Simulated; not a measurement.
# TiSi: relaxing cell and atoms

Aim: for TiSi, one run (relaxing cell and atoms).

Method: DFT PBE, scalar-relativistic, plane waves, PAW.

## Step 1: The starting structure

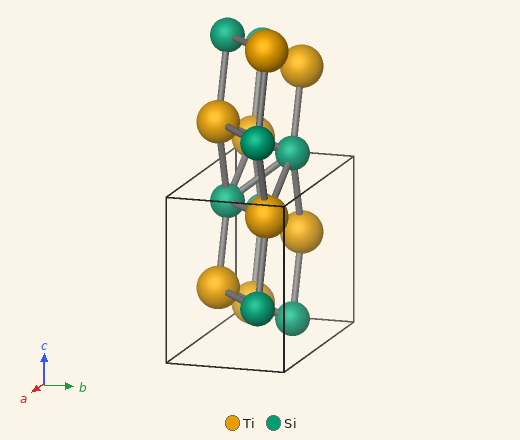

Start, viewed slightly off an axis; titanium amber, silicon teal. 1×1×2 cells are drawn.

As a file:

```
CELL_PARAMETERS angstrom
6.51223 0.00000 0.00000
0.00000 3.63174 0.00000
0.00000 0.00000 4.99348
ATOMIC_POSITIONS crystal
Ti 0.67568 0.25000 0.37178
Ti 0.32432 0.75000 0.62822
Ti 0.82432 0.75000 0.87178
Ti 0.17568 0.25000 0.12822
Si 0.54393 0.25000 0.85540
Si 0.45607 0.75000 0.14460
Si 0.95607 0.75000 0.35540
Si 0.04393 0.25000 0.64460
```

The structure rests on an entry of the Materials Project (structure only); cell or positions may have been set otherwise for this series.

## Step 2: Relaxing cell and atoms: TiSi, no spin

Input file input.yaml:

```yaml
crystal:
  lattice:
    - [6.51223075, 0.0, 0.0]
    - [0.0, 3.63174164, 0.0]
    - [0.0, 0.0, 4.99348361]
  atoms:
    - { symbol: Ti, position: [0.67568383, 0.25, 0.37178419] }
    - { symbol: Ti, position: [0.32431617, 0.75, 0.62821581] }
    - { symbol: Ti, position: [0.82431617, 0.75, 0.87178419] }
    - { symbol: Ti, position: [0.17568383, 0.25, 0.12821581] }
    - { symbol: Si, position: [0.54392999, 0.25, 0.85539789] }
    - { symbol: Si, position: [0.45607001, 0.75, 0.14460211] }
    - { symbol: Si, position: [0.95607001, 0.75, 0.35539789] }
    - { symbol: Si, position: [0.04392999, 0.25, 0.64460211] }
scf:
  occupations: { method: methfessel_paxton, width: 0.1 }
output:
  forces: true
  stress: true
  eigenvalues: true
  write_density: true
  write_potential: true
  elf: true
  volumetric_format: npy
kpoints:
  mp_grid: { grid: [8, 12, 10] }
hamiltonian:
  xc: pbe
relax:
  f_tol: 0.01
  adjacent_minimum: "off"
  cell: { stress_tol: 0.05 }
```

Launch:

```console
$ dft run input.yaml --threads 4 --pin off --max-ram 10240MiB --backend cpu --events-out ev --progress --plain --runs-dir out
```

Output:

```text
Warning: RAYON_NUM_THREADS=4 ignored (pool sized by the plan → 4); use --threads N
Engine: dft, x86_64-unknown-linux-gnu
Pseudopotentials: kind: paw
Pseudopotential: Ti, paw, valence charge 12, recommended cutoff 420 eV (normal), Ti.paw
Pseudopotential: Si, paw, valence charge 4, recommended cutoff 420 eV (normal), Si.paw
Functional definition: PBE
  parameter kappa = 0.804
  parameter beta = 0.06672455060314922
  exchange = pbe_x(kappa = kappa, mu = beta*pi^2/3)
  correlation = pbe_c(beta = beta)
Crystal: 8 atoms, lattice volume = 118.100 Å³
Basis set: ecut = 420 eV, 2293 PW (Γ), exchange–correlation on 90×50×72 points (8 copies of the dense FFT grid, shifted against one another)
Bands: 40, of which v1, the nominal top of the filled ones, is band 32 counted from 1 (31 counted from 0)
Symmetry: 8 space group operations
Space group: Pnma (ITA 62), of the structure as read, at distance tolerance 4.9e-5 Å
k-points: 210 of 960
Non-local potential: Ti, projectors of the file, l = 0: 3, l = 1: 2, l = 2: 3, l = 3: 1
Non-local potential: Si, projectors of the file, l = 0: 2, l = 1: 2, l = 2: 2
PAW form: soft (Blöchl's): semilocal exchange-correlation on the pseudo side does not see the compensation charge
PAW one-centre angular grid: Ti, 590 points (default); XC on 64 Gauss nodes
PAW one-centre angular grid: Si, 110 points (default); XC on 64 Gauss nodes
Initial density: superposition of atomic densities (neutral atoms: chi_scale 0, normalization atom), corrected by the library's trained network
Initial wavefunctions: pseudopotential atomic-orbital guess
Functional: x = pbe(κ = 0.804, μ = 0.2195149727645171), c = pbe(β = 0.06672455060314922)
SCF iter   1: F=—  HF=-12548.092867 eV  |F-HF|=—  |Δ(HF+E_count)|=         —  Δρ=4.56e-3  dr2=2.65e-2  ethr=1.77e-3  ⟨swp⟩=6.0  Hψ=35190  notcnv=0
preconditioner: auto → Kerker (q_TF=auto, 2.463 Å⁻¹)  [metal: Δε(μ)=0.013 eV  Ē_g=5.300 eV  σ=0.100 eV  W_gap=0.11  n_scr=32 (ndim 8)  ℏωp=19.3 eV  f_vac=0.000  D(μ)=2.02/eV (n_scr^D=10)]
SCF iter   2: F=—  HF=-12548.087850 eV  |F-HF|=—  |Δ(HF+E_count)|=   5.02e-3  S|Δr|=    0.00e0  Δρ=2.20e-3  dr2=5.33e-3  ethr=4.14e-5  ⟨swp⟩=2.0  Hψ=11310  notcnv=0
SCF iter   3: F=—  HF=-12548.086925 eV  |F-HF|=—  |Δ(HF+E_count)|=   9.25e-4  S|Δr|=    0.00e0  Δρ=7.29e-4  dr2=9.23e-4  ethr=8.32e-6  ⟨swp⟩=2.6  Hψ=13154  notcnv=0
SCF iter   4: F=—  HF=-12548.086760 eV  |F-HF|=—  |Δ(HF+E_count)|=   1.65e-4  S|Δr|=    0.00e0  Δρ=1.86e-4  dr2=5.25e-5  ethr=1.44e-6  ⟨swp⟩=2.0  Hψ=10924  notcnv=0
SCF iter   5: F=—  HF=-12548.086801 eV  |F-HF|=—  |Δ(HF+E_count)|=   4.07e-5  S|Δr|=    0.00e0  Δρ=4.12e-5  dr2=1.39e-6  ethr=8.21e-8  ⟨swp⟩=2.0  Hψ=11285  notcnv=0
SCF iter   6: F=-12548.086801 eV  HF=-12548.086801 eV  |F-HF|=1.72e-8  |Δ(HF+E_count)|=   1.90e-8  S|Δr|=    0.00e0  Δρ=9.33e-6  dr2=9.72e-8  ethr=1.56e-10  ⟨swp⟩=11.7  Hψ=58490  notcnv=0
SCF 1 converged in 6 iterations: F = -12548.086801 eV  dr2 = 9.72e-8
relax step   1: F+E_penalty+E_count = -12548.08680074 eV  Δ(F+E_penalty+E_count) = +0.000e0 eV  max|allowed force component| = 1.031e-1 eV/Å  Δτ_max = 0.0000 Å  P = +1.639 GPa  Ω = 118.100 Å³  (6 SCF iters, dr2 threshold 1.00e-7 eV, accepted)
Crystal: 8 atoms, lattice volume = 119.423 Å³
Basis set: ecut = 420 eV, 2325 PW (Γ), exchange–correlation on 90×50×72 points (8 copies of the dense FFT grid, shifted against one another)
Initial density: handed on by an earlier stage of this run
Initial wavefunctions: those handed on with the density
iter 1 solved again at ethr=7.12e-7 eV; its pass at ethr=3.10e-3 eV (dr2=4.56e-4 eV) is discarded
SCF iter   1: F=—  HF=-12548.093976 eV  |F-HF|=—  |Δ(HF+E_count)|=         —  Δρ=6.59e-4  dr2=6.95e-4  ethr=7.12e-7  ⟨swp⟩=2.1  Hψ=42547  notcnv=0
preconditioner: auto → Kerker (q_TF=auto, 2.459 Å⁻¹)  [metal: Δε(μ)=0.016 eV  Ē_g=5.281 eV  σ=0.100 eV  W_gap=0.13  n_scr=32 (ndim 8)  ℏωp=19.2 eV  f_vac=0.000  D(μ)=2.04/eV (n_scr^D=10)]
SCF iter   2: F=—  HF=-12548.093846 eV  |F-HF|=—  |Δ(HF+E_count)|=   1.30e-4  S|Δr|=    0.00e0  Δρ=2.82e-4  dr2=9.17e-5  ethr=7.12e-7  ⟨swp⟩=2.2  Hψ=11854  notcnv=0
SCF iter   3: F=—  HF=-12548.093825 eV  |F-HF|=—  |Δ(HF+E_count)|=   2.06e-5  S|Δr|=    0.00e0  Δρ=1.20e-4  dr2=1.84e-5  ethr=1.43e-7  ⟨swp⟩=2.5  Hψ=11601  notcnv=0
SCF iter   4: F=-12548.093821 eV  HF=-12548.093821 eV  |F-HF|=3.93e-7  |Δ(HF+E_count)|=   4.23e-6  S|Δr|=    0.00e0  Δρ=2.20e-5  dr2=6.99e-7  ethr=1.25e-9  ⟨swp⟩=8.4  Hψ=59005  notcnv=0
SCF 2 converged in 4 iterations: F = -12548.093821 eV  dr2 = 6.99e-7
relax step   2: F+E_penalty+E_count = -12548.09382077 eV  Δ(F+E_penalty+E_count) = -7.020e-3 eV  max|allowed force component| = 6.828e-2 eV/Å  Δτ_max = 0.0027 Å  P = -0.017 GPa  Ω = 119.423 Å³  energy of the carried Pulay correction = -2.010e-4 eV  (4 SCF iters, dr2 threshold 8.00e-7 eV, accepted)
Crystal: 8 atoms, lattice volume = 119.401 Å³
Basis set: ecut = 420 eV, 2317 PW (Γ), exchange–correlation on 90×50×72 points (8 copies of the dense FFT grid, shifted against one another)
iter 1 solved again at ethr=2.28e-7 eV; its pass at ethr=3.10e-3 eV (dr2=1.46e-4 eV) is discarded
SCF iter   1: F=—  HF=-12548.094585 eV  |F-HF|=—  |Δ(HF+E_count)|=         —  Δρ=2.91e-4  dr2=1.69e-4  ethr=2.28e-7  ⟨swp⟩=2.9  Hψ=41046  notcnv=0
preconditioner: auto → Kerker (q_TF=auto, 2.459 Å⁻¹)  [metal: Δε(μ)=0.010 eV  Ē_g=5.283 eV  σ=0.100 eV  W_gap=0.09  n_scr=32 (ndim 8)  ℏωp=19.2 eV  f_vac=0.000  D(μ)=2.01/eV (n_scr^D=10)]
SCF iter   2: F=—  HF=-12548.094599 eV  |F-HF|=—  |Δ(HF+E_count)|=   1.41e-5  S|Δr|=    0.00e0  Δρ=1.66e-4  dr2=5.59e-5  ethr=2.28e-7  ⟨swp⟩=2.2  Hψ=10881  notcnv=0
SCF iter   3: F=—  HF=-12548.094582 eV  |F-HF|=—  |Δ(HF+E_count)|=   1.63e-5  S|Δr|=    0.00e0  Δρ=4.39e-5  dr2=3.51e-6  ethr=8.74e-8  ⟨swp⟩=2.0  Hψ=11763  notcnv=0
SCF iter   4: F=-12548.094581 eV  HF=-12548.094582 eV  |F-HF|=6.73e-8  |Δ(HF+E_count)|=   9.40e-7  S|Δr|=    0.00e0  Δρ=1.06e-5  dr2=1.39e-7  ethr=4.55e-10  ⟨swp⟩=7.6  Hψ=55338  notcnv=0
SCF 3 converged in 4 iterations: F = -12548.094581 eV  dr2 = 1.39e-7
relax step   3: F+E_penalty+E_count = -12548.09458146 eV  Δ(F+E_penalty+E_count) = -7.607e-4 eV  max|allowed force component| = 1.559e-2 eV/Å  Δτ_max = 0.0032 Å  P = -0.027 GPa  Ω = 119.401 Å³  energy of the carried Pulay correction = -1.977e-4 eV  (4 SCF iters, dr2 threshold 2.91e-7 eV, accepted)
Crystal: 8 atoms, lattice volume = 119.386 Å³
iter 1 solved again at ethr=2.30e-8 eV; its pass at ethr=3.10e-3 eV (dr2=1.47e-5 eV) is discarded
SCF iter   1: F=—  HF=-12548.094610 eV  |F-HF|=—  |Δ(HF+E_count)|=         —  Δρ=1.22e-4  dr2=1.73e-5  ethr=2.30e-8  ⟨swp⟩=2.9  Hψ=41157  notcnv=0
preconditioner: auto → Kerker (q_TF=auto, 2.459 Å⁻¹)  [metal: Δε(μ)=0.008 eV  Ē_g=5.284 eV  σ=0.100 eV  W_gap=0.07  n_scr=32 (ndim 8)  ℏωp=19.2 eV  f_vac=0.000  D(μ)=2.01/eV (n_scr^D=10)]
SCF iter   2: F=—  HF=-12548.094653 eV  |F-HF|=—  |Δ(HF+E_count)|=   4.26e-5  S|Δr|=    0.00e0  Δρ=6.90e-5  dr2=6.07e-6  ethr=2.30e-8  ⟨swp⟩=1.2  Hψ=8766  notcnv=0
SCF iter   3: F=—  HF=-12548.094651 eV  |F-HF|=—  |Δ(HF+E_count)|=   1.69e-6  S|Δr|=    0.00e0  Δρ=9.67e-6  dr2=1.48e-7  ethr=9.49e-9  ⟨swp⟩=2.0  Hψ=11651  notcnv=0
SCF iter   4: F=—  HF=-12548.094651 eV  |F-HF|=—  |Δ(HF+E_count)|=   3.92e-8  S|Δr|=    0.00e0  Δρ=3.77e-6  dr2=1.61e-8  ethr=2.37e-11  ⟨swp⟩=8.0  Hψ=46555  notcnv=0
SCF iter   5: F=-12548.094651 eV  HF=-12548.094651 eV  |F-HF|=3.15e-10  |Δ(HF+E_count)|=   2.87e-9  S|Δr|=    0.00e0  Δρ=1.25e-6  dr2=1.32e-9  ethr=2.37e-11  ⟨swp⟩=7.1  Hψ=41454  notcnv=0
SCF 4 converged in 5 iterations: F = -12548.094651 eV  dr2 = 1.32e-9
relax step   4: F+E_penalty+E_count = -12548.09465083 eV  Δ(F+E_penalty+E_count) = -6.937e-5 eV  max|allowed force component| = 1.313e-3 eV/Å  Δτ_max = 0.0013 Å  P = -0.003 GPa  Ω = 119.386 Å³  energy of the carried Pulay correction = -1.955e-4 eV  (5 SCF iters, dr2 threshold 1.52e-8 eV, accepted)
Initial wavefunctions: pseudopotential atomic-orbital guess (no wavefunctions were taken with the density)
iter 1 solved again at ethr=3.11e-7 eV; its pass at ethr=3.10e-3 eV (dr2=1.99e-4 eV) is discarded
SCF iter   1: F=—  HF=-12548.094773 eV  |F-HF|=—  |Δ(HF+E_count)|=         —  Δρ=9.55e-5  dr2=2.36e-7  ethr=3.11e-7  ⟨swp⟩=3.4  Hψ=55882  notcnv=0
SCF iter   2: F=—  HF=-12548.094838 eV  |F-HF|=—  |Δ(HF+E_count)|=   6.52e-5  S|Δr|=    0.00e0  Δρ=4.84e-5  dr2=6.10e-8  ethr=3.69e-10  ⟨swp⟩=2.2  Hψ=11948  notcnv=0
SCF iter   3: F=—  HF=-12548.094845 eV  |F-HF|=—  |Δ(HF+E_count)|=   7.19e-6  S|Δr|=    0.00e0  Δρ=1.15e-6  dr2=7.97e-10  ethr=9.53e-11  ⟨swp⟩=1.0  Hψ=8400  notcnv=0
SCF iter   4: F=-12548.094845 eV  HF=-12548.094845 eV  |F-HF|=1.46e-11  |Δ(HF+E_count)|=   1.63e-9  S|Δr|=    0.00e0  Δρ=2.70e-7  dr2=4.32e-11  ethr=1.00e-12  ⟨swp⟩=7.6  Hψ=40385  notcnv=0
SCF 5 converged in 4 iterations: F = -12548.094845 eV  dr2 = 4.32e-11
relax step   5: F+E_penalty+E_count = -12548.09484512 eV  Δ(F+E_penalty+E_count) = -1.943e-4 eV  max|allowed force component| = 1.317e-3 eV/Å  Δτ_max = 0.0000 Å  P = -0.002 GPa  Ω = 119.386 Å³  stress off target by 1.32e-2 GPa  SCF on the basis re-selected at this cell (its energy is not comparable with the rows above)  (4 SCF iters)
basis re-selected at this cell: Δ(F+E_penalty+E_count) = -1.943e-4 eV, ΔP = +0.001 GPa vs the last step (what re-selecting the basis moved, of the pressure what is left beyond the Pulay correction that the steps carried, after the strain that the cell walked since its last selection, with what the two solves' SCF thresholds leave and, on support functions, any second-order correction that the steps lacked; it is no measure of the basis error at this ecutwfc). This SCF's stress stands 1.32e-2 GPa from its target on what of the cell is left free (relax.cell.stress_tol is 5.00e-2 GPa) and its largest allowed force component is 1.32e-3 eV/Å (relax.f_tol is 1.00e-2 eV/Å): within both
SCF converged after 4 iterations
Stability not checked: this state was not tested for a lower state beside it, because cold or Methfessel-Paxton smearing, or corrected tetrahedra, fill the levels in a way that the test cannot read (fill_not_monotonic; see scf.lower_state_search)
Free energy (F): -12548.094845 eV
Harris-Foulkes:  -12548.094845 eV  (|F-HF|=1.46e-11)
Internal energy: -12548.095358 eV  (E = F + TS)
E sigma→0 (E₀):  -12548.094973 eV
Entropy (-TS):   0.000513 eV (0.064 meV/atom)
Fermi energy:    12.831867 eV
--- Per-component energies (eV) ---
  E_band       = -554.505471
  E_kinetic    = 1264.782667
  E_local      = -3733.533932  (includes V_loc(G=0)·N_el)
  E_nonlocal   = 135.611192
  E_hartree    = 1579.724758
  E_xc         = -619.330747
  E_vxc        = -686.571035  (∫ρ·V_xc dr)
  E_paw        = -6242.240029  (= ΣΔE_a)
  E_vpaw       = -694.244340  (= ΣTr[D̂ρ^β])
  E_aug_tail   = 0.000505  (compensation charges beyond the density's cutoff)
  E_ewald      = -4933.109773
  E_smearing   = 0.000513  (= −TS)
  E_closure    = 0.000000  (closes the sum)
  Σ components = -12548.094845   (vs F -12548.094845, Δ=0.00e0)
--- Forces (eV/Å), atoms counted from 1 ---
  atom   1  Ti     0.00022201     0.00000000     0.00131714
  atom   2  Ti    -0.00022201     0.00000000    -0.00131714
  atom   3  Ti    -0.00022201    -0.00000000     0.00131714
  atom   4  Ti     0.00022201     0.00000000    -0.00131714
  atom   5  Si     0.00056499    -0.00000000    -0.00129966
  atom   6  Si    -0.00056499     0.00000000     0.00129966
  atom   7  Si    -0.00056499     0.00000000    -0.00129966
  atom   8  Si     0.00056499    -0.00000000     0.00129966
  max |Σ_I F_I| component: 8.67e-18 eV/Å
--- Stress (GPa, compression-positive) ---
       -0.001284       0.000000       0.000000
        0.000000      -0.013177      -0.000000
        0.000000      -0.000000       0.008661
  P = ⅓ Tr σ = -0.0019 GPa (-0.019 kbar)
--- Band table (eV; the first three rows and the last of 210) ---
  k-point 0: bands = ["-43.9521", "-43.9346", "-43.9248", "-43.9167", "-20.3256", "-20.3232", "-20.2886", "-20.2623", "-20.2593", "-20.2362", "-20.2179", "-20.1888", "-20.1592", "-20.1587", "-20.1474", "-20.1159", "1.0146", "2.6080", "6.2064", "6.4606", "8.1867", "9.0963", "9.1116", "9.5873", "10.1464", "10.6219", "10.6804", "10.8220", "12.1602", "12.3542", "12.5195", "12.6428", "13.1601", "13.3952", "13.4575", "13.4874", "13.8510", "14.0323", "14.1605", "15.0128"]
  k-point 1: bands = ["-43.9514", "-43.9341", "-43.9256", "-43.9171", "-20.3322", "-20.3155", "-20.2823", "-20.2662", "-20.2605", "-20.2328", "-20.2164", "-20.1906", "-20.1616", "-20.1602", "-20.1473", "-20.1180", "1.0624", "2.5935", "6.1538", "6.5159", "7.8558", "9.0706", "9.4618", "9.5879", "10.0774", "10.6058", "10.6987", "10.8971", "12.2251", "12.4003", "12.5216", "12.5732", "13.0947", "13.3376", "13.5069", "13.5588", "13.8073", "14.0541", "14.1441", "14.7953"]
  k-point 2: bands = ["-43.9496", "-43.9328", "-43.9276", "-43.9182", "-20.3372", "-20.3048", "-20.2802", "-20.2669", "-20.2553", "-20.2295", "-20.2122", "-20.1959", "-20.1684", "-20.1644", "-20.1470", "-20.1237", "1.2013", "2.5401", "6.0301", "6.6570", "7.3605", "8.9841", "9.5968", "9.9617", "10.0051", "10.4232", "10.8633", "11.0834", "12.3773", "12.3945", "12.4956", "12.5435", "12.9053", "13.3153", "13.5409", "13.7274", "13.7328", "14.0840", "14.1127", "14.6004"]
  k-point 209: bands = ["-43.9296", "-43.9296", "-43.9296", "-43.9296", "-20.3252", "-20.3252", "-20.3252", "-20.3252", "-20.2304", "-20.2304", "-20.2304", "-20.2304", "-20.1510", "-20.1510", "-20.1510", "-20.1510", "4.3274", "4.3274", "4.3274", "4.3274", "8.1351", "8.1351", "8.1351", "8.1351", "10.5479", "10.5479", "10.5479", "10.5479", "11.5240", "11.5240", "11.5240", "11.5240", "14.0789", "14.0789", "14.0789", "14.0789", "14.5722", "14.5722", "14.5722", "14.5722"]
--- Relaxed structure (4 steps of the walk, 4 accepted, 1 SCFs on fresh bases) ---
  F+E_penalty+E_count = -12548.09484512 eV   max|allowed force component| = 1.317e-3 eV/Å   (the final SCF, on the basis selected at the relaxed cell)
  cell:  # Å, volume = 119.3864 Å³
    - [6.536737007012397, -3.195441179803547e-35, -7.988602949508867e-36]
    - [-4.455085068531727e-35, 3.646904486573093, -1.782034027412691e-35]
    - [-6.125544291435034e-36, -2.4502177165740136e-35, 5.008060917002612]
  atoms:
    - { symbol: Ti, position: [0.6760755000136446, 0.24999999999999997, 0.37130687910075355] }
    - { symbol: Ti, position: [0.3239244999863553, 0.75, 0.6286931208992466] }
    - { symbol: Ti, position: [0.8239244999863552, 0.75, 0.8713068791007534] }
    - { symbol: Ti, position: [0.17607550001364458, 0.24999999999999997, 0.12869312089924648] }
    - { symbol: Si, position: [0.5442385484506678, 0.24999999999999997, 0.8540620748069571] }
    - { symbol: Si, position: [0.45576145154933223, 0.75, 0.1459379251930429] }
    - { symbol: Si, position: [0.9557614515493323, 0.75, 0.354062074806957] }
    - { symbol: Si, position: [0.044238548450667735, 0.24999999999999997, 0.6459379251930429] }
```

Wall time 51 s (4 threads of Intel Xeon 6975P-C (Granite Rapids), shared host); peak memory 1 GiB.

Relaxation path:

```
step  E - E(step 1) (eV/cell)  largest force component (eV/Å)  pressure (GPa)  volume (Å³)
   1                   0.0000                          0.1031            1.64       118.10
   2                  -0.0070                          0.0683           -0.02       119.42
   3                  -0.0078                          0.0156           -0.03       119.40
   4                  -0.0078                          0.0013            0.00       119.39
   5                  -0.0080                          0.0013            0.00       119.39
```

Step 1 is the start. Step 5 repeats the geometry before it on a plane-wave basis chosen anew for that cell, so its energy need not be comparable with the rows above.

|  | before | after | change |
| --- | --- | --- | --- |
| a (Å) | 6.512 | 6.537 | +0.4 % |
| b (Å) | 3.632 | 3.647 | +0.4 % |
| c (Å) | 4.993 | 5.008 | +0.3 % |
| volume (Å³/atom) | 14.76 | 14.92 | +1.1 % |
| shortest distance (Å) | 2.390 | 2.408 | +0.7 % |
| space group (0.01 Å) | Pnma | Pnma | same |

The run keeps the 8 symmetry operations of the start, so it could not have lowered the symmetry.

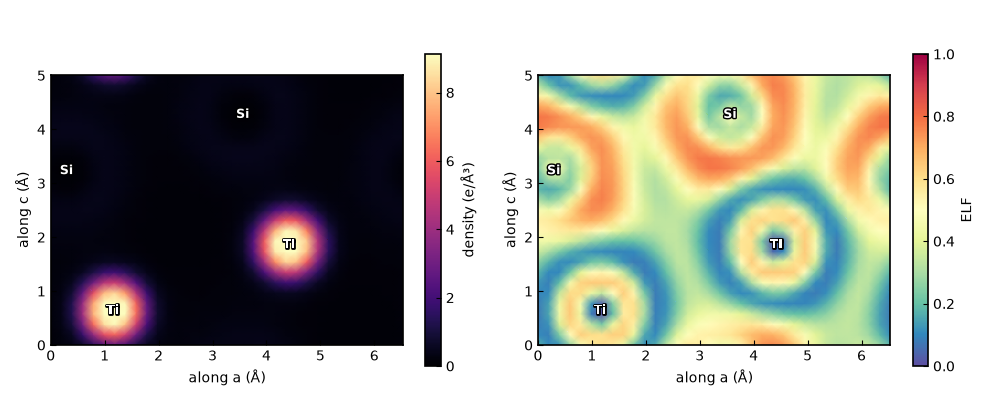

Density (left) and ELF (right) in a lattice plane of the grid's cell (edges 6.54 and 5.01 Å, at 0.250 of the third edge), which holds Ti and Si. Only atoms in the plane are labelled; the density scale stops at 9.13 e/Å³. Both are smooth fields of the valence electrons: close to the nuclei they are not physical.

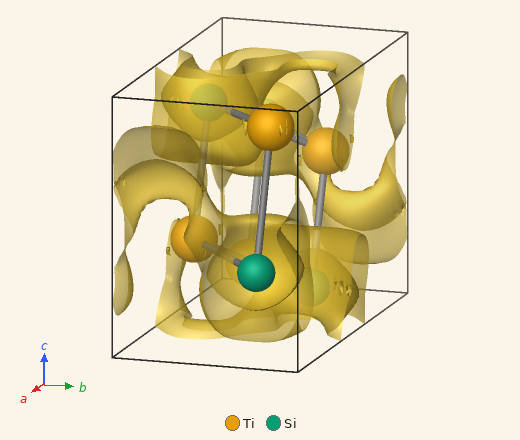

Surface of ELF = 0.67, drawn in one cell.

The highest ELF values outside the cores: 0.80 beside Si, off the lines to its neighbours, 1.0 Å from Si; 0.73 on the Si–Si line, 1.2 Å from Si.

## Step 3: Summary of results

| step | volume (Å³/atom) | pressure (GPa) | energy (eV) | gap on the mesh (eV) | time |
| --- | --- | --- | --- | --- | --- |
| 2 | 14.92 | 0.0 | -12548.095 | 0.00 | 51 s |

```
            quantity                                                                      value
relaxed cell, step 2  a = 6.537 Å, b = 3.647 Å, c = 5.008 Å, α = 90.00°, β = 90.00°, γ = 90.00°
```

In words: The values hold for the settings typed; their convergence was not tested in this session.
